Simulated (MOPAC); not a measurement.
System: InGaAs₂, space group P-4m2 (No. 115).

Structure:
```cif
data_structure
_symmetry_space_group_name_H-M 'P 1'
_symmetry_Int_Tables_number 1
_cell_length_a 4.2250
_cell_length_b 4.2250
_cell_length_c 5.9621
_cell_angle_alpha 90.000
_cell_angle_beta 90.000
_cell_angle_gamma 90.000
_cell_volume 106.43
loop_
_atom_site_label
_atom_site_type_symbol
_atom_site_fract_x
_atom_site_fract_y
_atom_site_fract_z
_atom_site_occupancy
In1 In 0.00000 0.00000 0.50000 1
As1 As 0.00000 0.50000 0.23153 1
As2 As 0.50000 0.00000 0.76848 1
Ga1 Ga 0.50000 0.50000 0.00000 1
```

How it was computed, with MOPAC 23.2.5: tight-binding or semiempirical theory, no spin polarisation; energies at scaled volumes of the given cell, shape and fractions fixed, counted from the fit's minimum, third-order Birch-Murnaghan fit. Level: PM7.

- k mesh: 1×1×1
- potentials: the method's own minimal valence basis
- program settings: supercell 3,3,2

Describe the result: the energy against volume. The volume takes the values 25.01, 25.54, 26.07, 26.61, 27.14, 27.67, 28.20 Å³/atom.

A third-order Birch–Murnaghan fit gives V0 = 25.39 Å³/atom, B0 = 101 GPa and B′ = 4.2. The energy is 1.81 meV/atom at volume 25.01 Å³/atom and 82.04 meV/atom at 28.20 Å³/atom; the lowest computed point is at volume 25.54 Å³/atom (0.29 meV/atom), in a single well.

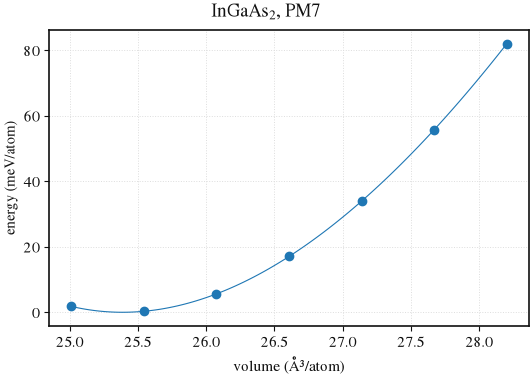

Keep in mind: gamma point supercell; shape and atomic fractions are frozen while scaling, which makes layered, chain and framework solids too stiff.

Cost: 8 timed runs behind this took 21 s to 2.5 min of wall time each (median 21 s), on one thread of Arm Neoverse N1. Launch command: `mopac InGaAs2.mop`. The hosts were shared, so the times are rough.
